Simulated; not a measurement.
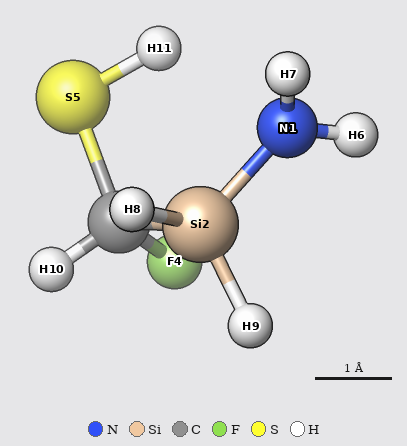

*The input geometry (ball-and-stick view, seen at a tilt; atoms are numbered from 1 in the order of the input).*

Run report: CH6FNSSi, single-point calculation

- system: CH6FNSSi
- method: RKS PBE0-D4/def2-TZVPP

The geometry comes from this level: PBE0-D4/def2-TZVP.

### Log
```
Functional definition: PBE0
  name "PBE0"
  cite "Adamo & Barone, J. Chem. Phys. 110, 6158 (1999) doi:10.1063/1.478522"
  cite "Perdew, Burke & Ernzerhof, Phys. Rev. Lett. 77, 3865 (1996) doi:10.1103/PhysRevLett.77.3865"
  parent pbe
  parameter a = 0.25
  parameter kappa = 0.804
  parameter beta = 0.06672455060314922
  exchange = (1 - a)*pbe_x(kappa = kappa, mu = beta*pi^2/3) + a*exact_x
  correlation = pbe_c(beta = beta)
1451 factors; their error is unknown
mean field evaluation 1: about -24038.2159 eV, gradient 6.2e1 eV
mean field evaluation 2: about -24029.4911 eV, gradient 8.5e1 eV
mean field evaluation 4: about -24045.3873 eV, gradient 3.5e0 eV
mean field evaluation 8: about -24045.4154 eV, gradient 7.8e-2 eV
mean field evaluation 16: about -24045.4522 eV, gradient 4.3e-5 eV
mean field -24045.45217247 eV, -883.6540687454 hartree, gradient 4.3e-5 eV, S^2 0.000000; 0 other end points of the search recorded, 0 dependent functions left out
reference -24045.45220334 eV, -883.6540698797 hartree; 29, 29 occupied and 232, 232 virtual orbitals, 1451 factors
Total energy: -24045.67396621 eV, -883.6622195152 hartree
```

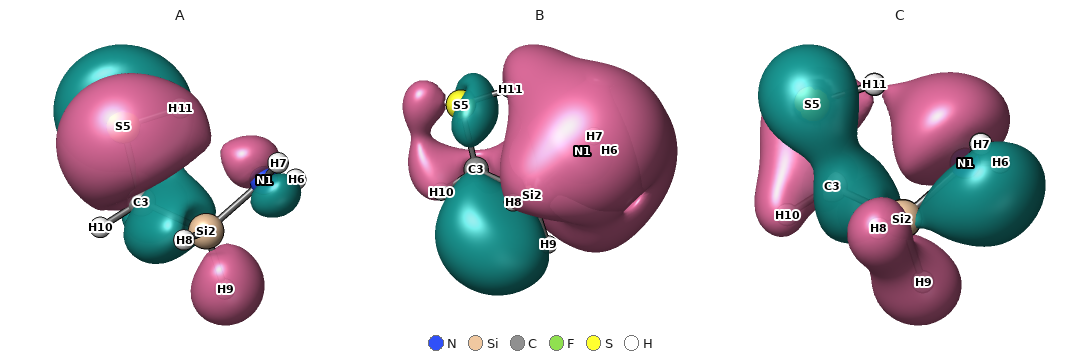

*Three frontier orbitals at ±0.06 Å⁻³ᐟ² (teal and pink are the two phases).*

C is the HOMO−1 (−7.83 eV). By Hirshfeld shares it lies mainly on N1 (50 %), S5 (10 %), Si2 (10 %) and C3 (10 %). A is the HOMO (−7.24 eV). B is the LUMO (0.12 eV). It lies mainly on Si2 (30 %), H7 (15 %), N1 (10 %) and H6 (10 %). The HOMO–LUMO gap is 7.36 eV between the orbital energies.

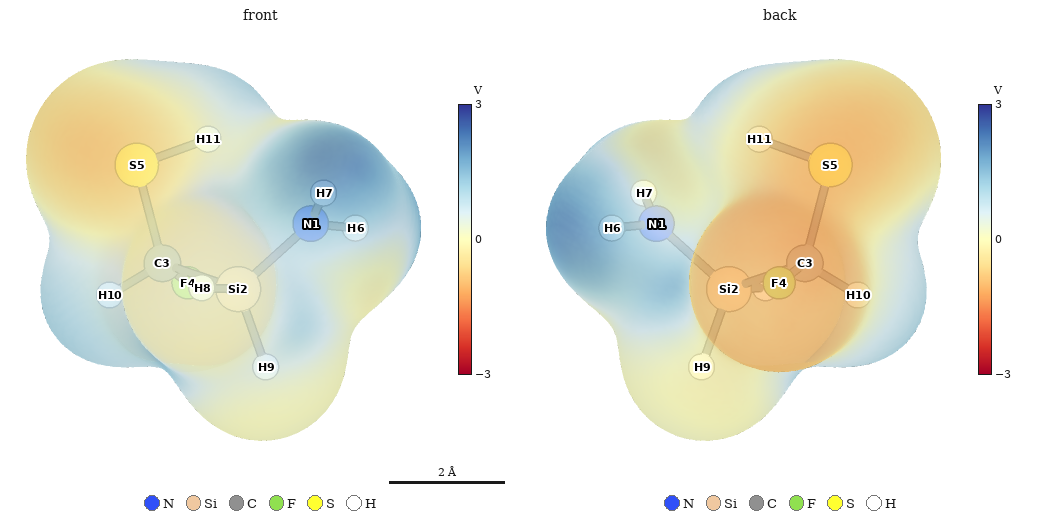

*The molecular electrostatic potential painted on the density surface at 0.002 e/bohr³, seen at a tilt and from behind; red is negative and blue positive.*

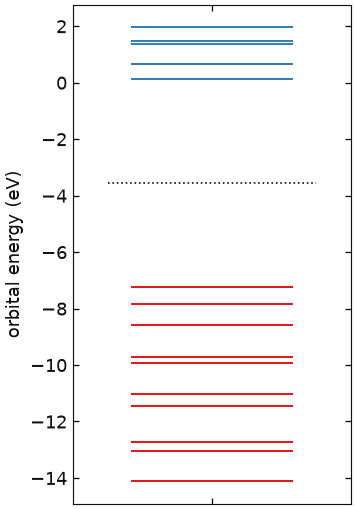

*Orbital energies near the frontier; the dotted line parts filled from empty levels, and levels within 0.02 eV of each other stand side by side.*

Highest filled −7.24 eV, lowest empty 0.12 eV, 7.36 eV apart.

This output came from the following input.

### Input file
```yaml
crystal:
  periodic: [false, false, false]
  atoms:
    - {symbol: N, position_ang: [0.248925, 1.410973, 0.740389]}
    - {symbol: Si, position_ang: [-0.849920, 0.190936, 0.249423]}
    - {symbol: C, position_ang: [0.079445, -1.305635, -0.467693]}
    - {symbol: F, position_ang: [0.625046, -2.058977, 0.574792]}
    - {symbol: S, position_ang: [1.320544, -0.795551, -1.645487]}
    - {symbol: H, position_ang: [0.667675, 1.414583, 1.654877]}
    - {symbol: H, position_ang: [0.222503, 2.329452, 0.333115]}
    - {symbol: H, position_ang: [-1.711439, 0.743002, -0.824950]}
    - {symbol: H, position_ang: [-1.660256, -0.315302, 1.388797]}
    - {symbol: H, position_ang: [-0.596961, -1.965228, -1.021607]}
    - {symbol: H, position_ang: [1.719839, 0.294746, -0.961255]}
basis:
  gaussian: {orbitals: def2-TZVPP}
hamiltonian: {xc: pbe0, dispersion: d4}
output: {orbitals: {seedname: orbitals}}
```

Launch command:
```bash
dft run in.yaml --threads 4 --pin off --events-out ev --progress --plain --max-ram 10444MiB
```

### Summary

```tsv
quantity	value
outcome	converged
total energy	−24045.6740 eV
mean-field energy	−24045.4522 eV
dispersion energy	−0.2218 eV
SCF solution under orbital rotations	stable
HOMO	−7.24 eV
LUMO	0.12 eV
hardware	4 threads of Intel Xeon, 15 GiB of memory available, shared host
wall time	1.9 s (CPU time 6.6 s)
peak memory	0.72 GiB
```
